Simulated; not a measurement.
# Formation energy of Br_i in BaBr₂

A Br interstitial, placed in a void with 5 neighbours (Br_i) in BaBr₂ (Pnma), in a supercell of 72 atoms. The total energies were computed with PBEsol. Zero on the horizontal axis is the valence edge.

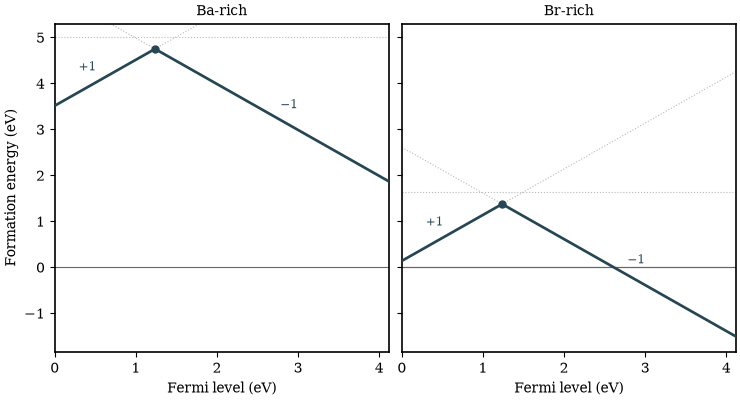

From the valence edge to the conduction edge the lowest charge state goes +1 → −1. The transition level is ε(+1/−1) = 1.24 eV, counted from the valence edge. 0 is never the lowest state: the defect goes from +1 straight to −1, which is called negative-U behaviour. Going from Ba-rich to Br-rich conditions lowers all formation energies by 3.38 eV and leaves the transition levels where they are. Dotted lines continue the other charge states. Under Br-rich conditions the energy falls below zero for some positions of the Fermi level, where the crystal would take up the defect by itself. Compounds other than the host aren't considered in these limits. Charge states from +1 to −1 were run. Only this site was run; in some charge states another one may be lower. The corrections for finite cell size reach 0.20 eV. The gap of 4.12 eV is that of PBEsol, which is as a rule too small; with a hybrid functional levels can move by an eV or more too. Whether BaBr₂ takes this structure at room conditions isn't tested here.

Measured cost of this study's runs, whether or not they are used above, all on 4 threads of Arm Neoverse V1, shared host:

| run | level | formula | atoms | charge | k-mesh | cutoff | runs | wall time |
| --- | --- | --- | --- | --- | --- | --- | --- | --- |
| relaxation of atoms | PBEsol | Ba24Br49 | 73 | -1 | 1×1×1 | 420 eV | 1 | 15 min |
| relaxation of atoms | PBEsol, spin-polarised | Ba24Br49 | 73 | 0 | 1×1×1 | 420 eV | 1 | 41 min |
| relaxation of atoms | PBEsol | Ba24Br49 | 73 | +1 | 1×1×1 | 420 eV | 1 | 19 min |
| relaxation of atoms | PBEsol | BaBr2 | 36 | 0 | 2×1×1 | 420 eV | 1 | 23 s |
| SCF and bands | PBEsol | BaBr2 | 12 | 0 | 4×6×3 | 420 eV | 2 | 79 s each |
| SCF, from a saved state | PBEsol | Ba24Br49 | 73 | -1 | 2×2×2 | 420 eV | 1 | 7.7 min |
| SCF, from a saved state | PBEsol, spin-polarised | Ba24Br49 | 73 | 0 | 2×2×2 | 420 eV | 2 | 21 to 24 min each |
| SCF and fields at the nuclei, from a saved state | PBEsol, spin-polarised | Ba24Br49 | 73 | 0 | 2×2×2 | 420 eV | 1 | 16 min |
| SCF, from a saved state | PBEsol | Ba24Br49 | 73 | +1 | 2×2×2 | 420 eV | 1 | 8.4 min |
| SCF | PBEsol | BaBr2 | 36 | 0 | 4×2×2 | 420 eV | 1 | 19 s |
| place-levels (post-processing) | PBEsol | Ba24Br49 | 73 | 0 | – | – | 1 | 0.38 s |

Each time is that of one step. Some steps read the files of earlier runs, which need not all be listed here.
